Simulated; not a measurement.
# Charge state +2 of V_O (site 1) in B2O3 (Cmc2_1), part 2 of 3

Aim: the structure, spin and electronic states of V_O (site 1) in B2O3 (Cmc2_1) with charge +2. The model is a cell of 40 host atoms with 1 O taken out.

Plane-wave PAW DFT, PBEsol and HSE06; relaxation and single points of a defect supercell at fixed charge in a uniform background.

So far: Set-up; The atoms on their starting sites, PBEsol.

## Step 3: Relaxing the atoms

Level of this step: plane-wave PAW DFT, PBEsol; relaxation of all atoms of a supercell at fixed charge in a uniform background.

Each atom starts 0.05 Å or so off its site in a random direction: a symmetric start keeps its symmetry, and would miss off-centre moves and Jahn–Teller distortions.

Input file qp2.relax/input.yaml:

```yaml
crystal:
  lattice:
    - [0.0, -4.62425029, -4.13440522]
    - [7.82613652, 0.0, -4.13440522]
    - [7.82613652, -4.62425029, 0.0]
  atoms:
    - { symbol: B, position: [0.05418, 0.378129, 0.287008] }
    - { symbol: B, position: [0.05418, 0.378129, 0.787008] }
    - { symbol: B, position: [0.55418, 0.878129, 0.287008] }
    - { symbol: B, position: [0.55418, 0.878129, 0.787008] }
    - { symbol: B, position: [0.128129, 0.80418, 0.030683] }
    - { symbol: B, position: [0.128129, 0.80418, 0.530683] }
    - { symbol: B, position: [0.628129, 0.30418, 0.030683] }
    - { symbol: B, position: [0.628129, 0.30418, 0.530683] }
    - { symbol: B, position: [0.462992, 0.469317, 0.19582] }
    - { symbol: B, position: [0.462992, 0.469317, 0.69582] }
    - { symbol: B, position: [0.962992, 0.969317, 0.19582] }
    - { symbol: B, position: [0.962992, 0.969317, 0.69582] }
    - { symbol: B, position: [0.219317, 0.212992, 0.121871] }
    - { symbol: B, position: [0.219317, 0.212992, 0.621871] }
    - { symbol: B, position: [0.719317, 0.712992, 0.121871] }
    - { symbol: B, position: [0.719317, 0.712992, 0.621871] }
    - { symbol: O, position: [0.127588, 0.372402, 0.127598] }
    - { symbol: O, position: [0.127588, 0.372402, 0.627598] }
    - { symbol: O, position: [0.627588, 0.872402, 0.127598] }
    - { symbol: O, position: [0.627588, 0.872402, 0.627598] }
    - { symbol: O, position: [0.122402, 0.877588, 0.122412] }
    - { symbol: O, position: [0.122402, 0.877588, 0.622412] }
    - { symbol: O, position: [0.622402, 0.377588, 0.122412] }
    - { symbol: O, position: [0.622402, 0.377588, 0.622412] }
    - { symbol: O, position: [0.460547, 0.120849, 0.169746] }
    - { symbol: O, position: [0.460547, 0.120849, 0.669746] }
    - { symbol: O, position: [0.960547, 0.620849, 0.169746] }
    - { symbol: O, position: [0.960547, 0.620849, 0.669746] }
    - { symbol: O, position: [0.370849, 0.710547, 0.498859] }
    - { symbol: O, position: [0.370849, 0.710547, 0.998859] }
    - { symbol: O, position: [0.870849, 0.210547, 0.498859] }
    - { symbol: O, position: [0.870849, 0.210547, 0.998859] }
    - { symbol: O, position: [0.080254, 0.001141, 0.289453] }
    - { symbol: O, position: [0.080254, 0.001141, 0.789453] }
    - { symbol: O, position: [0.580254, 0.501141, 0.289453] }
    - { symbol: O, position: [0.580254, 0.501141, 0.789453] }
    - { symbol: O, position: [0.251141, 0.330254, 0.379151] }
    - { symbol: O, position: [0.251141, 0.330254, 0.879151] }
    - { symbol: O, position: [0.751141, 0.830254, 0.379151] }
    - { symbol: O, position: [0.751141, 0.830254, 0.879151] }
  supercell: [1, 1, 1]
  defects: [{ vacancy: 23 }]
total_charge: 2
basis:
  ecutwfc: 420
  xc_grid: 2
hamiltonian:
  xc: pbesol
kpoints:
  mp_grid: { grid: [1, 1, 1] }
scf:
  occupations: { method: fixed }
  max_iter: 80
output:
  forces: true
  charged_corrections:
    epsilon: [3.12, 2.97, 3.02]
    static_epsilon: [6.32, 6.24, 6.26]
    defect_position: [0.622402, 0.377588, 0.622412]
relax:
  f_tol: 0.02
  max_steps: 60
  random_displacement: { amplitude: 0.05, seed: 27 }
checkpoint:
  write: "../qp2.relax.run"
  compress: false
  write_wavefunctions: true
  write_every: 100000
```

Run with:

```console
> dft run input.yaml --threads 4 --pin off --max-ram 9420MiB --backend cpu --events-out ev --progress --plain --runs-dir out
```

Numbers of over 12 decimals in the logs are rounded to 6 here.

The program printed:

```text
[...]
Crystal: 39 atoms, lattice volume = 299.248 Å³
Basis set: ecut = 420 eV, 5865 PW (Γ), exchange–correlation on 90×120×128 points (8 copies of the dense FFT grid, shifted against one another)
Bands: 131, of which v1, the nominal top of the filled ones, is band 92 counted from 1 (91 counted from 0)
Symmetry: 1 space group operations
k-points: 1
[...]
SCF iter   1: F=—  HF=-15388.051418 eV  |F-HF|=—  |Δ(HF+E_count)|=         —  Δρ=2.89e-2  dr2=6.45e0  ethr=1.77e-3  ⟨swp⟩=5.0  Hψ=438  notcnv=0  defer=37
[...]
SCF iter  13: F=-15386.197759 eV  HF=-15386.197759 eV  |F-HF|=5.62e-7  |Δ(HF+E_count)|=   9.62e-5  Δρ=2.68e-5  dr2=2.05e-6  ethr=5.43e-9  ⟨swp⟩=4.0  Hψ=425  notcnv=0
SCF 1 converged in 13 iterations: F = -15386.197759 eV  dr2 = 2.05e-6
[...]
relax step   1: F+E_penalty+E_count = -15386.19775886 eV  Δ(F+E_penalty+E_count) = +0.000e0 eV  max|allowed force component| = 5.983e0 eV/Å  Δτ_max = 0.0000 Å  (13 SCF iters, dr2 threshold 1.00e-5 eV, accepted)
[...]
relax step   2: F+E_penalty+E_count = -15389.52990236 eV  Δ(F+E_penalty+E_count) = -3.332e0 eV  max|allowed force component| = 5.272e0 eV/Å  Δτ_max = 0.1970 Å  (6 SCF iters, dr2 threshold 1.00e-4 eV, accepted)
relax step   3: F+E_penalty+E_count = -15391.89761669 eV  Δ(F+E_penalty+E_count) = -2.368e0 eV  max|allowed force component| = 1.884e0 eV/Å  Δτ_max = 0.1951 Å  (7 SCF iters, dr2 threshold 1.00e-4 eV, accepted)
relax step   4: F+E_penalty+E_count = -15392.30500872 eV  Δ(F+E_penalty+E_count) = -4.074e-1 eV  max|allowed force component| = 4.787e-1 eV/Å  Δτ_max = 0.1363 Å  (6 SCF iters, dr2 threshold 1.00e-4 eV, accepted)
relax step   5: F+E_penalty+E_count = -15392.32215285 eV  Δ(F+E_penalty+E_count) = -1.714e-2 eV  max|allowed force component| = 3.365e-1 eV/Å  Δτ_max = 0.0660 Å  (6 SCF iters, dr2 threshold 1.48e-5 eV, accepted)
relax step   6: F+E_penalty+E_count = -15392.33985091 eV  Δ(F+E_penalty+E_count) = -1.770e-2 eV  max|allowed force component| = 2.897e-2 eV/Å  Δτ_max = 0.0214 Å  (5 SCF iters, dr2 threshold 7.31e-6 eV, accepted)
[...]
relax step   7: F+E_penalty+E_count = -15392.34018143 eV  Δ(F+E_penalty+E_count) = -3.305e-4 eV  max|allowed force component| = 6.339e-3 eV/Å  Δτ_max = 0.0029 Å  (5 SCF iters, accepted)
NSCF: frozen V_eff on 1 k-points
the band table was solved once a step of the walk had ended and its energy, with any forces and stress, was formed, with the checks that follow a solve (752 applications of the Hamiltonian). They found nothing against the state; [...]
SCF converged after 5 iterations
Free energy (F): -15392.340181 eV
[...]
Internal energy: -15392.340181 eV  (E = F + TS)
E sigma→0 (E₀):  -15392.340181 eV
Fermi energy:    5.306754 eV
[...]
--- Forces (eV/Å), atoms counted from 1 ---
  atom   1  B     -0.00026060     0.00027362    -0.00086705
  atom   2  B      0.00227794     0.00091767     0.00198280
  atom   3  B     -0.00116689    -0.00102664    -0.00089753
  atom   4  B      0.00020415    -0.00206601    -0.00092093
  atom   5  B     -0.00144963    -0.00129265    -0.00015413
  atom   6  B      0.00545468     0.00229449     0.00258810
  atom   7  B      0.00500179    -0.00160482    -0.00062022
  atom   8  B      0.00083469     0.00221166    -0.00039153
  atom   9  B     -0.00196534     0.00175148     0.00444279
  atom  10  B     -0.00009814     0.00209159     0.00051263
  atom  11  B     -0.00024542    -0.00214079    -0.00088419
  atom  12  B      0.00004383     0.00116222     0.00169184
  atom  13  B      0.00212623    -0.00007951    -0.00228002
  atom  14  B     -0.00633822     0.00182968     0.00086026
  atom  15  B     -0.00378184    -0.00128457    -0.00060807
  atom  16  B      0.00254622    -0.00047161     0.00077581
  atom  17  O     -0.00159657    -0.00142949    -0.00069066
  atom  18  O      0.00116951    -0.00319548    -0.00232249
  atom  19  O      0.00143362    -0.00146848    -0.00063343
  atom  20  O     -0.00073588     0.00113750    -0.00041809
  atom  21  O      0.00011477    -0.00119651     0.00225651
  atom  22  O     -0.00015380    -0.00085092     0.00127317
  atom  23  O     -0.00299686     0.00098637     0.00104543
  atom  24  O     -0.00051336     0.00172359     0.00152016
[...]
atom  32  O     -0.00150158    -0.00230003     0.00086395
  atom  33  O      0.00035301    -0.00119287    -0.00065287
  atom  34  O      0.00234395     0.00082230    -0.00054276
  atom  35  O      0.00152860     0.00131487     0.00021722
  atom  36  O      0.00126193    -0.00137949    -0.00051596
  atom  37  O     -0.00220863     0.00020061     0.00131707
  atom  38  O     -0.00260378     0.00129345     0.00015908
  atom  39  O      0.00025412     0.00201518     0.00084883
  max |Σ_I F_I| component: 1.86e-5 eV/Å
[...]
F Makov-Payne    = -15390.423211  (F + E_corr1; no measured alignment; for a localised charge, not one spread in a band: unchecked)
[...]
--- Band table (eV) ---
[...]
--- Relaxed structure (7 steps of the walk, 7 accepted, 0 SCFs on fresh bases) ---
  F+E_penalty+E_count = -15392.34018143 eV   max|allowed force component| = 6.339e-3 eV/Å
  atoms:
    - { symbol: B, position: [0.056805, 0.384733, 0.283589] }
    - { symbol: B, position: [0.048636, 0.379326, 0.785811] }
    - { symbol: B, position: [0.558457, 0.879161, 0.285252] }
    - { symbol: B, position: [0.557700, 0.866078, 0.793809] }
    - { symbol: B, position: [0.128851, 0.806284, 0.031491] }
    - { symbol: B, position: [0.117588, 0.808849, 0.528078] }
    - { symbol: B, position: [0.630955, 0.293294, 0.043418] }
    - { symbol: B, position: [0.642147, 0.275451, 0.490142] }
    - { symbol: B, position: [0.454317, 0.472145, 0.191431] }
    - { symbol: B, position: [0.407425, 0.510168, 0.724777] }
    - { symbol: B, position: [0.966289, 0.968836, 0.193948] }
    - { symbol: B, position: [0.967489, 0.956794, 0.706996] }
    - { symbol: B, position: [0.217248, 0.206502, 0.134171] }
    - { symbol: B, position: [0.213545, 0.214429, 0.620984] }
    - { symbol: B, position: [0.722654, 0.714994, 0.121150] }
    - { symbol: B, position: [0.724816, 0.716736, 0.615491] }
    - { symbol: O, position: [0.123934, 0.370975, 0.131763] }
    - { symbol: O, position: [0.130000, 0.368925, 0.631342] }
    - { symbol: O, position: [0.619066, 0.869937, 0.130329] }
    - { symbol: O, position: [0.626421, 0.868503, 0.629334] }
    - { symbol: O, position: [0.128078, 0.882630, 0.117658] }
    - { symbol: O, position: [0.121374, 0.875938, 0.622606] }
    - { symbol: O, position: [0.619670, 0.377614, 0.124336] }
    - { symbol: O, position: [0.460485, 0.117028, 0.176677] }
    - { symbol: O, position: [0.467583, 0.119061, 0.664821] }
    - { symbol: O, position: [0.959139, 0.622299, 0.173615] }
    - { symbol: O, position: [0.958694, 0.620995, 0.668798] }
    - { symbol: O, position: [0.369213, 0.706753, 0.503592] }
    - { symbol: O, position: [0.370153, 0.709419, 0.999268] }
    - { symbol: O, position: [0.870078, 0.212835, 0.502820] }
    - { symbol: O, position: [0.870697, 0.210949, 0.999720] }
    - { symbol: O, position: [0.078488, 0.001069, 0.290809] }
    - { symbol: O, position: [0.081194, 0.000497, 0.789335] }
    - { symbol: O, position: [0.579381, 0.496625, 0.293524] }
    - { symbol: O, position: [0.585425, 0.497489, 0.787394] }
    - { symbol: O, position: [0.248288, 0.331426, 0.379303] }
    - { symbol: O, position: [0.251115, 0.335515, 0.881189] }
    - { symbol: O, position: [0.754688, 0.826751, 0.377924] }
    - { symbol: O, position: [0.754003, 0.823539, 0.883282] }
```

It took 7.9 s on 4 threads of Arm Neoverse V1, shared host; peak memory 0.47 GiB; 27 s of CPU time.

Step by step:

```
step  energy less that of the first step (eV)  largest force component (eV/Å)
   1                                   0.0000                          5.9833
   2                                  -3.3321                          5.2719
   3                                  -5.6999                          1.8841
   4                                  -6.1072                          0.4787
   5                                  -6.1244                          0.3365
   6                                  -6.1421                          0.0290
   7                                  -6.1424                          0.0063
```

The atoms that moved most (Å, from the sites as typed, ahead of the random displacement, the mean shift of all atoms taken out):

```
atom      dx      dy     dz  length
 B10   0.544   0.123  0.053   0.560
  B8  -0.544   0.122  0.053   0.560
 B12  -0.013  -0.073  0.025   0.078
  B7   0.012  -0.072  0.025   0.078
  B4  -0.043  -0.048  0.027   0.070
 B13   0.043  -0.048  0.027   0.070
  B6   0.014   0.060  0.016   0.064
  B9  -0.014   0.060  0.016   0.064
```

The relaxed structure:

```xyz
39
Lattice="0.0000 -4.6243 -4.1344 7.8261 0.0000 -4.1344 7.8261 -4.6243 0.0000" Properties=species:S:1:pos:R:3 pbc="T T T"
B     5.2304   -1.5741   -1.8255
B     9.1185   -3.8587   -1.7694
B     9.1129   -3.9015   -5.9437
B    12.9905   -6.2497   -5.8865
B     6.5565   -0.7415   -3.8662
B    10.4630   -2.9857   -3.8303
B     2.6352   -3.1185   -3.8212
B     5.9916   -5.2360   -3.7937
B     5.1932   -2.9861   -3.8304
B     9.6648   -5.2356   -3.7937
B     9.1001   -5.3652   -8.0006
B    13.0210   -7.7432   -7.9558
B     2.6662   -1.6251   -1.7520
B     6.5381   -3.8591   -1.7694
B     6.5438   -3.9020   -5.9438
B    10.4262   -6.1979   -5.9600
O     3.9345   -1.1824   -2.0462
O     7.8282   -3.5206   -2.0628
O     7.8282   -3.4654   -6.1561
O    11.7223   -5.8069   -6.1806
O     7.8284   -1.1363   -4.1787
O    11.7278   -3.4404   -4.1233
O     3.9283   -3.4405   -4.1232
O     2.2986   -2.9464   -2.3877
O     6.1348   -5.2365   -2.4254
O     6.2289   -5.2381   -6.5383
O    10.0941   -7.5259   -6.5311
O     9.4723   -4.0361   -4.4485
O    13.3724   -6.3325   -4.4634
O     5.6008   -6.3486   -4.4772
O     9.4749   -8.6493   -4.4720
O     2.2843   -1.7077   -0.3289
O     6.1813   -4.0255   -0.3377
O     6.1838   -4.0365   -4.4486
O    10.0557   -6.3483   -4.4772
O     5.5623   -2.9021   -2.3968
O     9.5221   -5.2361   -2.4254
O     9.4280   -5.2375   -6.5383
O    13.3578   -7.5712   -6.5222
```

The largest force component ends at 0.0063 eV/Å, within the tolerance of 0.02 eV/Å. The energy fell by 6.14 eV, counted from the randomly displaced start.

Neighbours of the ideal centre at the end:

```
atom  distance (Å)
  B8         1.937
 B10         1.941
 O30         2.328
 O35         2.332
 O34         2.399
 O28         2.402
 O25         2.460
 O37         2.463
```

## Step 4: Single point

The energy is taken again at one point at (¼, ¼, ¼), on the same structure. This run also reports how far each state near the gap is spread.

The sampling is now one point at (¼, ¼, ¼).

Input file qp2.quarter/input.yaml:

```yaml
crystal:
  checkpoint: "../qp2.relax.run"
  host: checkpoint
total_charge: 2
basis:
  ecutwfc: 420
  xc_grid: 2
hamiltonian:
  xc: pbesol
kpoints:
  mp_grid: { grid: [1, 1, 1], shift: [0.25, 0.25, 0.25] }
scf:
  occupations: { method: fixed }
  max_iter: 80
output:
  forces: true
  charged_corrections:
    epsilon: [3.12, 2.97, 3.02]
    static_epsilon: [6.32, 6.24, 6.26]
    defect_position: [0.622402, 0.377588, 0.622412]
  eigenvalues: true
  eigenstates: { localisation: true }
  populations: true
checkpoint:
  read: "../qp2.relax.run"
  write: "../qp2.quarter.run"
  compress: false
  write_wavefunctions: false
  write_every: 100000
```

The program printed:

```text
[...]
crystal.checkpoint: the structure is that of <dir>, a `relax` run, at its step 7: its result, under pbesol at a charge of 2 e; 39 atoms read, 0 with a starting moment; crystal.structure_sha256 for this input is
[...]
Crystal: 39 atoms, lattice volume = 299.248 Å³
Basis set: ecut = 420 eV, 5865 PW (Γ), exchange–correlation on 90×120×128 points (8 copies of the dense FFT grid, shifted against one another)
Bands: 131, of which v1, the nominal top of the filled ones, is band 92 counted from 1 (91 counted from 0)
Symmetry: 1 space group operations
[...]
k-points: 1
[...]
iter 1 solved again at ethr=1.78e-6 eV; its pass at ethr=3.10e-3 eV (dr2=3.27e-3 eV) is discarded
[...]
SCF iter   6: F=-15392.531053 eV  HF=-15392.531053 eV  |F-HF|=7.80e-8  |Δ(HF+E_count)|=   1.17e-7  Δρ=4.67e-6  dr2=7.12e-8  ethr=5.43e-11  ⟨swp⟩=18.0  Hψ=927  notcnv=0
[...]
atom  28  O      0.02364723    -0.00462819    -0.03170610
  [... 1 atom left out ...]
  atom  30  O     -0.01781669    -0.04306109    -0.11127319
  [... 3 atoms left out ...]
  atom  34  O     -0.01853095    -0.01909707    -0.05101579
  atom  35  O      0.02255383    -0.05475970    -0.12024657
  [... 1 atom left out ...]
  atom  37  O      0.03415656    -0.00904314     0.04916605
  [... 2 atoms left out ...]
  max |Σ_I F_I| component: 4.38e-5 eV/Å
[...]
--- Band table (eV) ---
[...]
--- Löwdin populations: 39 sites ---
  site symbol       q [e]
     0      B      2.3739
     1      B      2.3647
     2      B      2.3705
  [... 4 atoms left out ...]
     7      B      2.2889
  [... 1 atom left out ...]
     9      B      2.2900
  [... 4 atoms left out ...]
    14      B      2.3708
  [... 9 atoms left out ...]
    24      O      6.2465
  [... 2 atoms left out ...]
    27      O      6.2561
  [... 1 atom left out ...]
    29      O      6.2459
  [... 3 atoms left out ...]
    33      O      6.2560
    34      O      6.2459
  [... 1 atom left out ...]
    36      O      6.2469
  [... 2 atoms left out ...]
  spilling = 0.007394 (of n_electrons = 184.000000)
[key lines of the parts left out:]
SCF converged after 6 iterations
Free energy (F): -15392.531053 eV
Fermi energy:    5.399300 eV
```

Wall time 2.9 s (4 threads); peak memory 0.55 GiB; 10 s of CPU time.

Under PBEsol at one point at (¼, ¼, ¼) the largest force component on this structure is 0.12 eV/Å, so it isn't at rest in these settings.

From eigenstates.tsv, first k-point; energies on the run's zero. The participation number counts the atoms that a state is spread over, of 39; bands count from 0.

```
spin  band  energy (eV)  occupation  participation  largest share on  share
both    86        4.982        2.00           12.3               O20   0.16
both    87        5.086        2.00            8.5               O18   0.26
both    88        5.129        2.00           14.5               O21   0.12
both    89        5.175        2.00           10.9               O21   0.22
both    90        5.305        2.00            9.6               O21   0.23
both    91        5.399        2.00           10.6               O21   0.22
both    92       11.268        0.00            6.6                B8   0.27
both    93       11.945        0.00            6.2               B10   0.29
both    94       13.286        0.00           18.9                B8   0.13
both    95       14.131        0.00           27.2                B2   0.08
both    96       14.432        0.00           29.7               B12   0.09
```

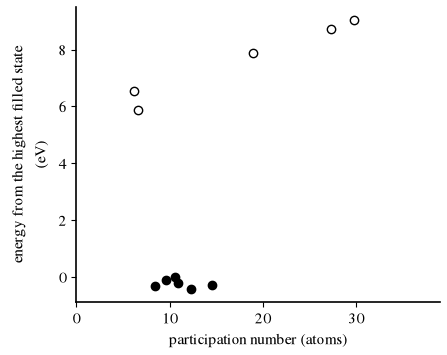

States next to the filling edge at the first k-point: energy against spread. Filled marks are occupied, open marks empty.

Under PBEsol at one point at (¼, ¼, ¼), the highest filled state is spread over 11 of 39 atoms, and the lowest empty one, 5.87 eV above it, is spread over 7 of 39 atoms.

Löwdin populations of the atoms near the centre, and their excess over far atoms of the same element, which can also hold differences between inequivalent host sites (the log counts sites from 0):

```
atom  distance from the centre (Å)  electrons  excess
  B8                          1.94      2.289  -0.084
 B10                          1.94      2.290  -0.083
 O30                          2.33      6.246  -0.069
 O35                          2.33      6.246  -0.069
 O34                          2.40      6.256  -0.058
 O28                          2.40      6.256  -0.058
 O25                          2.46      6.246  -0.068
 O37                          2.46      6.247  -0.068
```

(Part 2 of 3 ends here.)

[Logs are printed without paths, hosts, clocks, repeated set-up lines and the standing remarks that a program may print on its own settings, such as how far it seeks lower states.]

[Hosts, paths, dates, database ids (printed as entryN), source tags and the programs' standing remarks are cut or masked in the printed files.]

[A defect's name tells the site on which it was built; relaxed atoms can leave that site.]

[For some hosts the program warned that the k-mesh of the response run may be too coarse for force constants and the static dielectric constant; such warnings are not shown here.]
